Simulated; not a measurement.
# C3N: a trial structure relaxed, part 2 of 3

The task: take a trial cell of C3N to zero force and stress.

DFT PBE, scalar-relativistic, plane waves, PAW. Earlier steps stand in the parts before.

## Step 4: A loose first relaxation

input.yaml

```yaml
crystal:
  lattice:
    - [0.0, 2.92515937, 2.92515937]
    - [2.92515937, 0.0, 2.92515937]
    - [2.92515937, 2.92515937, 0.0]
  atoms:
    - { symbol: C, position: [0.25, 0.25, 0.25] }
    - { symbol: C, position: [0.75, 0.75, 0.75] }
    - { symbol: C, position: [0.5, 0.5, 0.5] }
    - { symbol: "N", position: [0.0, 0.0, 0.0] }
basis:
  ecutwfc: 420
kpoints:
  mp_grid: { grid: [6, 6, 6] }
hamiltonian:
  xc: pbe
scf:
  occupations: { method: gaussian, width: 0.1 }
  lower_state_search: "off"
output:
  forces: true
  stress: true
  eigenvalues: true
relax:
  adjacent_minimum: "off"
  f_tol: 0.04
  max_steps: 70
  cell: { stress_tol: 0.4 }
```

On the command line:

```bash
dft run input.yaml --threads 1 --pin off --max-ram 2560MiB --backend cpu --events-out ev --progress --plain --runs-dir out
```

Log:

```text
Warning: RAYON_NUM_THREADS=1 ignored (pool sized by the plan → 1); use --threads N
Engine: dft, aarch64-unknown-linux-gnu
Pseudopotentials: kind: paw
Pseudopotential: C, paw, valence charge 4, recommended cutoff 420 eV (normal), C.paw
Pseudopotential: N, paw, valence charge 5, recommended cutoff 420 eV (normal), N.paw
Functional definition: PBE
  parameter kappa = 0.804
  parameter beta = 0.06672455060314922
  exchange = pbe_x(kappa = kappa, mu = beta*pi^2/3)
  correlation = pbe_c(beta = beta)
Crystal: 4 atoms, lattice volume = 50.059 Å³
Basis set: ecut = 420 eV, 941 PW (Γ), exchange–correlation on 60×60×60 points (8 copies of the dense FFT grid, shifted against one another)
Bands: 13, of which v1, the nominal top of the filled ones, is band 9 counted from 1 (8 counted from 0)
Symmetry: 48 space group operations
Space group: Fm-3m (ITA 225), of the structure as read, at distance tolerance 3.7e-5 Å
k-points: 16 of 216
Non-local potential: C, projectors of the file, l = 0: 2, l = 1: 2, l = 2: 1
Non-local potential: N, projectors of the file, l = 0: 2, l = 1: 2, l = 2: 1
PAW form: soft (Blöchl's): semilocal exchange-correlation on the pseudo side does not see the compensation charge
PAW one-centre angular grid: C, 110 points (default); XC on 64 Gauss nodes
PAW one-centre angular grid: N, 110 points (default); XC on 64 Gauss nodes
Initial density: superposition of atomic densities (neutral atoms: chi_scale 0, normalization atom), corrected by the library's trained network
Initial wavefunctions: pseudopotential atomic-orbital guess
Functional: x = pbe(κ = 0.804, μ = 0.2195149727645171), c = pbe(β = 0.06672455060314922)
SCF iter   1: F=—  HF=-1115.965643 eV  |F-HF|=—  |Δ(HF+E_count)|=         —  Δρ=7.84e-3  dr2=5.04e-2  ethr=1.77e-3  ⟨swp⟩=4.8  Hψ=2162  notcnv=0
automatic band count: the SCF goes on with 17 bands, as 13 were too few: the levels above may hold too much charge
preconditioner: auto → none  [insulator: Δε(μ)=0.175 eV  Ē_g=9.128 eV  σ=0.100 eV  W_gap=0.72  n_scr=14 (ndim 8)  ℏωp=21.6 eV  f_vac=0.000  D(μ)=1.71/eV (n_scr^D=14)  ε∞_Penn≈6.6]
SCF iter   2: F=—  HF=-1115.959654 eV  |F-HF|=—  |Δ(HF+E_count)|=   5.99e-3  Δρ=4.16e-3  dr2=1.37e-2  ethr=2.97e-4  ⟨swp⟩=1.0  Hψ=400  notcnv=0
SCF iter   3: F=—  HF=-1115.958688 eV  |F-HF|=—  |Δ(HF+E_count)|=   9.66e-4  Δρ=4.97e-4  dr2=1.44e-4  ethr=8.05e-5  ⟨swp⟩=1.0  Hψ=257  notcnv=0
SCF iter   4: F=—  HF=-1115.958696 eV  |F-HF|=—  |Δ(HF+E_count)|=   7.91e-6  Δρ=8.22e-5  dr2=1.59e-6  ethr=8.50e-7  ⟨swp⟩=1.2  Hψ=285  notcnv=0
SCF iter   5: F=—  HF=-1115.958703 eV  |F-HF|=—  |Δ(HF+E_count)|=   7.35e-6  Δρ=3.13e-5  dr2=6.57e-7  ethr=9.33e-9  ⟨swp⟩=2.0  Hψ=396  notcnv=0
SCF iter   6: F=-1115.958703 eV  HF=-1115.958703 eV  |F-HF|=1.46e-9  |Δ(HF+E_count)|=   1.59e-8  Δρ=1.58e-6  dr2=1.86e-9  ethr=5.88e-10  ⟨swp⟩=5.3  Hψ=948  notcnv=0
SCF 1 converged in 6 iterations: F = -1115.958703 eV  dr2 = 1.86e-9
relax step   1: F+E_penalty+E_count = -1115.95870344 eV  Δ(F+E_penalty+E_count) = +0.000e0 eV  max|allowed force component| = 4.337e-18 eV/Å  Δτ_max = 0.0000 Å  P = -31.499 GPa  Ω = 50.059 Å³  (6 SCF iters, dr2 threshold 1.00e-7 eV, accepted)
Crystal: 4 atoms, lattice volume = 43.089 Å³
Basis set: ecut = 420 eV, 869 PW (Γ), exchange–correlation on 60×60×60 points (8 copies of the dense FFT grid, shifted against one another)
Bands: 17, of which v1, the nominal top of the filled ones, is band 9 counted from 1 (8 counted from 0)
Initial density: handed on by an earlier stage of this run
Initial wavefunctions: those handed on with the density
iter 1 solved again at ethr=3.84e-4 eV; its pass at ethr=3.10e-3 eV (dr2=6.53e-2 eV) is discarded
SCF iter   1: F=—  HF=-1117.372352 eV  |F-HF|=—  |Δ(HF+E_count)|=         —  Δρ=9.29e-3  dr2=6.39e-2  ethr=3.84e-4  ⟨swp⟩=1.0  Hψ=1689  notcnv=0
preconditioner: auto → none  [insulator: Δε(μ)=0.185 eV  Ē_g=9.913 eV  σ=0.100 eV  W_gap=0.81  n_scr=14 (ndim 8)  ℏωp=23.3 eV  f_vac=0.000  D(μ)=1.22/eV (n_scr^D=14)  ε∞_Penn≈6.5]
SCF iter   2: F=—  HF=-1117.367129 eV  |F-HF|=—  |Δ(HF+E_count)|=   5.22e-3  Δρ=4.23e-3  dr2=1.29e-2  ethr=3.76e-4  ⟨swp⟩=1.0  Hψ=272  notcnv=0
SCF iter   3: F=—  HF=-1117.365991 eV  |F-HF|=—  |Δ(HF+E_count)|=   1.14e-3  Δρ=2.53e-4  dr2=1.23e-5  ethr=7.59e-5  ⟨swp⟩=1.0  Hψ=272  notcnv=0
SCF iter   4: F=—  HF=-1117.366014 eV  |F-HF|=—  |Δ(HF+E_count)|=   2.28e-5  Δρ=4.01e-5  dr2=7.95e-7  ethr=7.25e-8  ⟨swp⟩=2.0  Hψ=415  notcnv=0
iter 5 did not close the SCF: its close was put off for the readings that it lacked (scf_convergence_deferred on its scf_iter line)
SCF iter   5: F=-1117.366014 eV  HF=-1117.366014 eV  |F-HF|=1.43e-9  |Δ(HF+E_count)|=   8.67e-9  Δρ=3.83e-6  dr2=6.02e-9  ethr=4.68e-9  ⟨swp⟩=1.0  Hψ=272  notcnv=0
SCF iter   6: F=-1117.366014 eV  HF=-1117.366014 eV  |F-HF|=1.19e-10  |Δ(HF+E_count)|=   2.11e-9  Δρ=6.36e-7  dr2=8.56e-11  ethr=3.54e-11  ⟨swp⟩=1.0  Hψ=754  notcnv=0
SCF 2 converged in 6 iterations: F = -1117.366014 eV  dr2 = 8.56e-11
relax step   2: F+E_penalty+E_count = -1117.36601380 eV  Δ(F+E_penalty+E_count) = -1.407e0 eV  max|allowed force component| = 1.116e-16 eV/Å  Δτ_max = 0.0000 Å  P = -32.278 GPa  Ω = 43.089 Å³  energy of the carried Pulay correction = +1.604e-2 eV  (6 SCF iters, dr2 threshold 4.00e-7 eV, accepted)
Crystal: 4 atoms, lattice volume = 36.798 Å³
Basis set: ecut = 420 eV, 725 PW (Γ), exchange–correlation on 60×60×60 points (8 copies of the dense FFT grid, shifted against one another)
iter 1 solved again at ethr=1.36e-4 eV; its pass at ethr=3.10e-3 eV (dr2=2.32e-2 eV) is discarded
SCF iter   1: F=—  HF=-1118.599089 eV  |F-HF|=—  |Δ(HF+E_count)|=         —  Δρ=6.17e-3  dr2=2.24e-2  ethr=1.36e-4  ⟨swp⟩=1.1  Hψ=1628  notcnv=0
preconditioner: auto → Kerker (q_TF=auto, 2.399 Å⁻¹)  [metal: Δε(μ)=0.079 eV  Ē_g=10.882 eV  σ=0.100 eV  W_gap=0.42  n_scr=14 (ndim 8)  ℏωp=25.2 eV  f_vac=0.000  D(μ)=1.42/eV (n_scr^D=14)]
SCF iter   2: F=—  HF=-1118.597551 eV  |F-HF|=—  |Δ(HF+E_count)|=   1.54e-3  Δρ=3.54e-3  dr2=7.42e-3  ethr=1.32e-4  ⟨swp⟩=1.0  Hψ=272  notcnv=0
SCF iter   3: F=—  HF=-1118.596784 eV  |F-HF|=—  |Δ(HF+E_count)|=   7.67e-4  Δρ=3.63e-4  dr2=2.55e-5  ethr=4.37e-5  ⟨swp⟩=1.0  Hψ=272  notcnv=0
SCF iter   4: F=—  HF=-1118.596799 eV  |F-HF|=—  |Δ(HF+E_count)|=   1.52e-5  Δρ=4.27e-5  dr2=2.92e-7  ethr=1.50e-7  ⟨swp⟩=2.8  Hψ=409  notcnv=0
iter 5 did not close the SCF: its close was put off for the readings that it lacked (scf_convergence_deferred on its scf_iter line)
SCF iter   5: F=-1118.596799 eV  HF=-1118.596799 eV  |F-HF|=6.01e-9  |Δ(HF+E_count)|=   6.52e-8  Δρ=5.98e-6  dr2=6.61e-9  ethr=1.72e-9  ⟨swp⟩=2.5  Hψ=417  notcnv=0
SCF iter   6: F=-1118.596799 eV  HF=-1118.596799 eV  |F-HF|=8.41e-12  |Δ(HF+E_count)|=   7.32e-9  Δρ=1.49e-6  dr2=5.46e-10  ethr=3.89e-11  ⟨swp⟩=1.0  Hψ=753  notcnv=0
SCF 3 converged in 6 iterations: F = -1118.596799 eV  dr2 = 5.46e-10
relax step   3: F+E_penalty+E_count = -1118.59679921 eV  Δ(F+E_penalty+E_count) = -1.231e0 eV  max|allowed force component| = 9.714e-17 eV/Å  Δτ_max = 0.0000 Å  P = -28.292 GPa  Ω = 36.798 Å³  energy of the carried Pulay correction = +3.274e-2 eV  (6 SCF iters, dr2 threshold 4.00e-7 eV, accepted)
[... 12 lines left out ...]
relax step   4: F+E_penalty+E_count = -1119.44437799 eV  Δ(F+E_penalty+E_count) = -8.476e-1 eV  max|allowed force component| = 1.070e-16 eV/Å  Δτ_max = 0.0000 Å  P = -17.404 GPa  Ω = 31.151 Å³  energy of the carried Pulay correction = +4.994e-2 eV  (6 SCF iters, dr2 threshold 4.00e-7 eV, accepted)
[... 12 lines left out ...]
relax step   5: F+E_penalty+E_count = -1119.62798937 eV  Δ(F+E_penalty+E_count) = -1.836e-1 eV  max|allowed force component| = 1.688e-16 eV/Å  Δτ_max = 0.0000 Å  P = +11.355 GPa  Ω = 26.114 Å³  energy of the carried Pulay correction = +6.737e-2 eV  (6 SCF iters, dr2 threshold 4.00e-7 eV, accepted)
[... 12 lines left out ...]
relax step   6: F+E_penalty+E_count = -1119.67206925 eV  Δ(F+E_penalty+E_count) = -4.408e-2 eV  max|allowed force component| = 2.359e-16 eV/Å  Δτ_max = 0.0000 Å  P = +0.713 GPa  Ω = 27.471 Å³  energy of the carried Pulay correction = +6.246e-2 eV  (6 SCF iters, dr2 threshold 4.00e-7 eV, accepted)
[... 13 lines left out ...]
relax step   7: F+E_penalty+E_count = -1119.67192862 eV  Δ(F+E_penalty+E_count) = +1.406e-4 eV  max|allowed force component| = 1.688e-16 eV/Å  Δτ_max = 0.0000 Å  P = +0.002 GPa  Ω = 27.576 Å³  energy of the carried Pulay correction = +6.209e-2 eV  (6 SCF iters, dr2 threshold 4.00e-7 eV, accepted)
[... 12 lines left out ...]
relax step   8: F+E_penalty+E_count = -1119.66169716 eV  Δ(F+E_penalty+E_count) = +1.023e-2 eV  max|allowed force component| = 1.619e-16 eV/Å  Δτ_max = 0.0000 Å  P = -0.570 GPa  Ω = 27.576 Å³  stress off target by 5.70e-1 GPa  SCF on the basis re-selected at this cell (its energy is not comparable with the rows above)  (6 SCF iters)
[... 14 lines left out ...]
relax step   9: F+E_penalty+E_count = -1119.66219543 eV  Δ(F+E_penalty+E_count) = -4.983e-4 eV  max|allowed force component| = 1.550e-16 eV/Å  Δτ_max = 0.0000 Å  P = +0.018 GPa  Ω = 27.491 Å³  energy of the carried Pulay correction = +3.516e-4 eV  (6 SCF iters, dr2 threshold 4.00e-7 eV, accepted)
iter 1 solved again at ethr=1.05e-8 eV; its pass at ethr=3.10e-3 eV (dr2=1.78e-6 eV) is discarded
SCF iter   1: F=—  HF=-1119.661976 eV  |F-HF|=—  |Δ(HF+E_count)|=         —  Δρ=1.08e-5  dr2=4.22e-9  ethr=1.05e-8  ⟨swp⟩=2.9  Hψ=1980  notcnv=0
preconditioner: auto → none  [insulator: Δε(μ)=0.262 eV  Ē_g=13.166 eV  σ=0.100 eV  W_gap=0.68  n_scr=8 (ndim 8)  ℏωp=29.2 eV  f_vac=0.000  D(μ)=1.09/eV (n_scr^D=14)  ε∞_Penn≈5.9]
iter 2 did not close the SCF: its close was put off for the readings that it lacked (scf_convergence_deferred on its scf_iter line)
SCF iter   2: F=-1119.661978 eV  HF=-1119.661978 eV  |F-HF|=4.08e-9  |Δ(HF+E_count)|=   2.03e-6  Δρ=5.28e-6  dr2=8.72e-10  ethr=2.48e-11  ⟨swp⟩=2.0  Hψ=414  notcnv=0
iter 3 did not close the SCF: its close was put off for the readings that it lacked (scf_convergence_deferred on its scf_iter line)
SCF iter   3: F=-1119.661978 eV  HF=-1119.661978 eV  |F-HF|=1.61e-11  |Δ(HF+E_count)|=   4.31e-9  Δρ=4.13e-7  dr2=1.34e-11  ethr=5.13e-12  ⟨swp⟩=2.0  Hψ=414  notcnv=0
iter 4 did not close the SCF: its close was put off for the readings that it lacked (scf_convergence_deferred on its scf_iter line)
SCF iter   4: F=-1119.661978 eV  HF=-1119.661978 eV  |F-HF|=4.55e-13  |Δ(HF+E_count)|=  1.61e-11  Δρ=7.10e-8  dr2=9.31e-13  ethr=1.00e-12  ⟨swp⟩=1.0  Hψ=272  notcnv=0
iter 5 did not close the SCF: its close was put off for the readings that it lacked (scf_convergence_deferred on its scf_iter line)
SCF iter   5: F=-1119.661978 eV  HF=-1119.661978 eV  |F-HF|=0.00e0  |Δ(HF+E_count)|=  2.27e-13  Δρ=1.12e-8  dr2=2.17e-14  ethr=1.00e-12  ⟨swp⟩=1.0  Hψ=272  notcnv=0
SCF iter   6: F=-1119.661978 eV  HF=-1119.661978 eV  |F-HF|=2.27e-13  |Δ(HF+E_count)|=  2.27e-13  Δρ=1.37e-9  dr2=3.53e-16  ethr=1.00e-12  ⟨swp⟩=1.0  Hψ=608  notcnv=0
SCF 10 converged in 6 iterations: F = -1119.661978 eV  dr2 = 3.53e-16
relax step  10: F+E_penalty+E_count = -1119.66197824 eV  Δ(F+E_penalty+E_count) = +2.172e-4 eV  max|allowed force component| = 1.399e-16 eV/Å  Δτ_max = 0.0000 Å  P = +0.007 GPa  Ω = 27.491 Å³  stress off target by 7.09e-3 GPa  SCF on the basis re-selected at this cell (its energy is not comparable with the rows above)  (6 SCF iters)
basis re-selected at this cell: Δ(F+E_penalty+E_count) = +2.172e-4 eV, ΔP = -0.011 GPa vs the last step (what re-selecting the basis moved, of the pressure what is left beyond the Pulay correction that the steps carried, after the strain that the cell walked since its last selection, with what the two solves' SCF thresholds leave and, on support functions, any second-order correction that the steps lacked; it is no measure of the basis error at this ecutwfc). This SCF's stress stands 7.09e-3 GPa from its target on what of the cell is left free (relax.cell.stress_tol is 4.00e-1 GPa) and its largest allowed force component is 1.40e-16 eV/Å (relax.f_tol is 4.00e-2 eV/Å): within both
SCF converged after 6 iterations
Free energy (F): -1119.661978 eV
Harris-Foulkes:  -1119.661978 eV  (|F-HF|=2.27e-13)
Internal energy: -1119.656538 eV  (E = F + TS)
E sigma→0 (E₀):  -1119.659258 eV
Entropy (-TS):   -0.005441 eV (-1.360 meV/atom)
Fermi energy:    10.947309 eV
--- Per-component energies (eV) ---
  E_band       = 57.059786
  E_kinetic    = 356.519947
  E_local      = -243.587222  (includes V_loc(G=0)·N_el)
  E_nonlocal   = 132.805881
  E_hartree    = 43.182486
  E_xc         = -197.089785
  E_vxc        = -245.711188  (∫ρ·V_xc dr)
  E_paw        = -417.052646  (= ΣΔE_a)
  E_vpaw       = -29.332678  (= ΣTr[D̂ρ^β])
  E_aug_tail   = 0.000073  (compensation charges beyond the density's cutoff)
  E_ewald      = -794.435273
  E_smearing   = -0.005441  (= −TS)
  E_closure    = 0.000000  (closes the sum)
  Σ components = -1119.661978   (vs F -1119.661978, Δ=0.00e0)
--- Forces (eV/Å), atoms counted from 1 ---
  atom   1  C      0.00000000     0.00000000     0.00000000
  atom   2  C     -0.00000000    -0.00000000    -0.00000000
  atom   3  C      0.00000000     0.00000000     0.00000000
  atom   4  N     -0.00000000     0.00000000    -0.00000000
  max |Σ_I F_I| component: 4.16e-17 eV/Å
--- Stress (GPa, compression-positive) ---
        0.007093      -0.000000      -0.000000
        0.000000       0.007093      -0.000000
       -0.000000      -0.000000       0.007093
  P = ⅓ Tr σ = 0.0071 GPa (0.071 kbar)
--- Band table (eV; the first three rows and the last of 16) ---
  k-point 0: bands = ["-9.1863", "1.8839", "5.8083", "6.9666", "6.9666", "6.9666", "8.0291", "8.0291", "8.0291", "9.1011", "9.1011", "9.1011", "9.9462", "18.5559", "18.5559", "18.5559", "23.2862"]
  k-point 1: bands = ["-8.7526", "0.8037", "3.8289", "6.1114", "6.1114", "6.9446", "7.4109", "8.2073", "8.2073", "9.8768", "9.8768", "11.4231", "12.6349", "17.4747", "18.2706", "18.2706", "24.8479"]
  k-point 2: bands = ["-7.4911", "-2.0822", "2.7852", "5.5881", "5.5881", "5.8100", "7.0869", "7.0869", "9.0793", "12.3179", "12.3179", "13.9324", "15.0984", "16.4035", "17.2669", "17.2669", "28.7268"]
  k-point 15: bands = ["-4.7992", "-2.3499", "-1.1798", "-0.5984", "4.9822", "6.0170", "9.1583", "10.1905", "12.4732", "13.0013", "14.1648", "14.7734", "15.6100", "16.6253", "17.1965", "17.3866", "31.1223"]
--- Relaxed structure (8 steps of the walk, 8 accepted, 2 SCFs on fresh bases) ---
  F+E_penalty+E_count = -1119.66197824 eV   max|allowed force component| = 1.399e-16 eV/Å   (the final SCF, on the basis selected at the relaxed cell)
  cell:  # Å, volume = 27.4914 Å³
    - [-2.1977771639536163e-33, 2.395459185048586, 2.3954591850485856]
    - [2.3954591850485856, -5.9842757082445045e-33, 2.3954591850485856]
    - [2.3954591850485856, 2.395459185048586, -4.907480189182566e-33]
  atoms:
    - { symbol: C, position: [0.25, 0.25, 0.25] }
    - { symbol: C, position: [0.75, 0.75, 0.75] }
    - { symbol: C, position: [0.5, 0.5, 0.5] }
    - { symbol: N, position: [-1.8342874588311262e-34, 4.026066473580969e-35, 1.089084737050928e-34] }
```

Wall time 8.3 s (1 thread of Arm Neoverse V1, shared host); peak memory 0.29 GiB.

The steps of the relaxation:

| step | E - E(step 1) (eV/cell) | largest force component (eV/Å) | pressure (GPa) | volume (Å³) |
| --- | --- | --- | --- | --- |
| 1 | 0.0000 | 0.0000 | -31.50 | 50.06 |
| 2 | -1.4073 | 0.0000 | -32.28 | 43.09 |
| 3 | -2.6381 | 0.0000 | -28.29 | 36.80 |
| 4 | -3.4857 | 0.0000 | -17.40 | 31.15 |
| 5 | -3.6693 | 0.0000 | 11.36 | 26.11 |
| 6 | -3.7134 | 0.0000 | 0.71 | 27.47 |
| 7 | -3.7132 | 0.0000 | 0.00 | 27.58 |
| 8 | -3.7030 | 0.0000 | -0.57 | 27.58 |
| 9 | -3.7035 | 0.0000 | 0.02 | 27.49 |
| 10 | -3.7033 | 0.0000 | 0.01 | 27.49 |

Step 1 is the start. Steps 8, 10 each repeat the geometry before them on a plane-wave basis chosen anew, so the energy can jump there without any move.

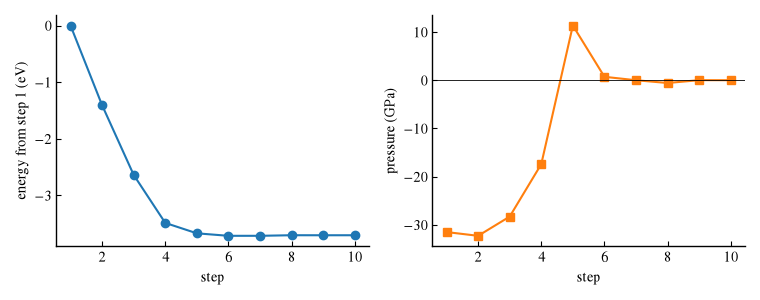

Energy and pressure along the relaxation.

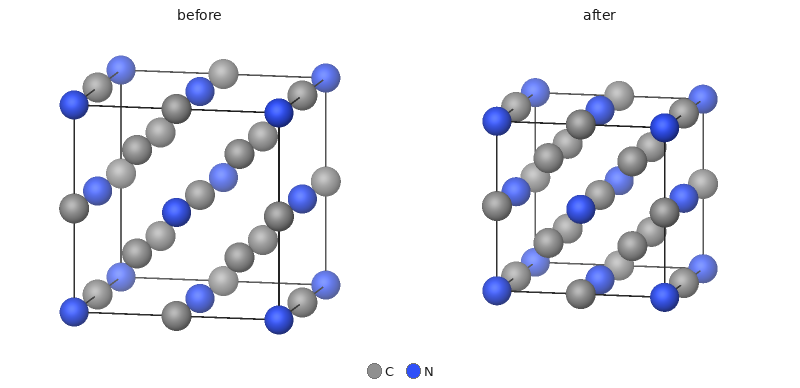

The structure before (left) and after (right) the relaxation, drawn at the same scale.

Lengths and angles in the start's conventional setting:

|  | before | after | change |
| --- | --- | --- | --- |
| a (Å) | 5.850 | 4.791 | -18.1 % |
| b (Å) | 5.850 | 4.791 | -18.1 % |
| c (Å) | 5.850 | 4.791 | -18.1 % |
| volume (Å³/atom) | 12.51 | 6.87 | -45.1 % |
| shortest distance (Å) | 2.533 | 2.075 | -18.1 % |
| space group (0.01 Å) | Fm-3m | Fm-3m | same |

The run keeps the 48 symmetry operations of the start, so it could not have lowered the symmetry.

## Step 5: Spin check on a coarse mesh

input.yaml

```yaml
crystal:
  lattice:
    - [0.0, 2.395459185, 2.395459185]
    - [2.395459185, 0.0, 2.395459185]
    - [2.395459185, 2.395459185, 0.0]
  atoms:
    - { symbol: C, position: [0.25, 0.25, 0.25], spin: 1.0 }
    - { symbol: C, position: [0.75, 0.75, 0.75], spin: 1.0 }
    - { symbol: C, position: [0.5, 0.5, 0.5], spin: 1.0 }
    - { symbol: "N", position: [0.0, 0.0, 0.0], spin: 1.0 }
basis:
  ecutwfc: 420
kpoints:
  mp_grid: { grid: [6, 6, 6] }
hamiltonian:
  xc: pbe
scf:
  occupations: { method: gaussian, width: 0.1 }
  lower_state_search: "off"
output:
  forces: true
  stress: true
  eigenvalues: true
  populations: true
magnetization:
  spin_polarized: true
```

On the command line:

```bash
dft run input.yaml --threads 1 --pin off --max-ram 2560MiB --backend cpu --events-out ev --progress --plain --runs-dir out
```

Log, shortened:

```text
[...]
SCF converged after 16 iterations
Magnetization: 0.0000 μB (8.5000 up, 8.5000 down)
Absolute magnetization: 0.0000 μB (∫|ρ↑−ρ↓|, with the PAW one-centre terms)
Spin contamination: 0.0000 ħ² per cell (⟨S²⟩ above its minimum at these occupations)
[...]
--- Band table (eV; the first three rows and the last of 32) ---
  k-point 0 ↑: bands = ["-9.1863", "1.8839", "5.8083", "6.9666", "6.9666", "6.9666", "8.0291", "8.0291", "8.0291", "9.1011", "9.1011", "9.1011", "9.9462", "18.5559", "18.5559"]
[...]
--- Löwdin populations: 4 sites ---
  site symbol       q [e]    m [muB]
     0      C      3.9242    -0.0000
     1      C      3.9242    -0.0000
     2      C      3.9927     0.0000
     3      N      5.0819     0.0000
  spilling = 0.004529 (of n_electrons = 17.000000)
```

Run time: 1.8 s. Hardware: 1 thread of Arm Neoverse V1, shared host; peak memory 0.25 GiB.

By site:

| atom | Löwdin electrons |
| --- | --- |
| C1 | 3.92 |
| C2 | 3.92 |
| C3 | 3.99 |
| N4 | 5.08 |

The same cell is solved with trial moments on C and N. The largest site moment that stays is 0.00 μB and the cell's total 0.00 μB. The workflow keeps spin only above 0.25 μB on a site, so the next run goes without spin.

(Part 2 of 3 ends here.)
